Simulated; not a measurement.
# Relaxation around Lu on the Sn site in SnO₂

Lu on the Sn site in SnO₂, a crystal with space group P4₂/mnm: charge state −1, in a supercell of 72 atoms. The atoms were relaxed with r²SCAN.

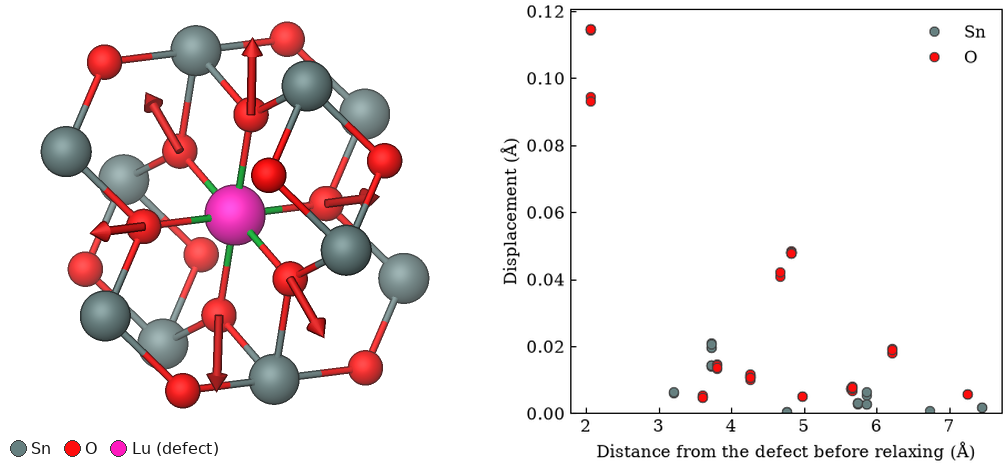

Left: the surroundings of the defect before relaxing, with arrows 13 times as long as the displacements. Right: how far each other atom moves.

The nearest neighbours of the Lu atom are six O. Their distance from it grows from 2.06 to 2.17 Å on average. The largest displacement of another atom is 0.11 Å; beyond 4.8 Å, half the shortest distance between a defect and its periodic image, no atom moves by more than 0.05 Å.

Run time: 3.1 min on 4 threads of Arm Neoverse V2, shared host (relaxation of atoms, r2SCAN, LuSn23O48, 72 atoms, charge -1, k-mesh 1×1×1, cutoff 500 eV).
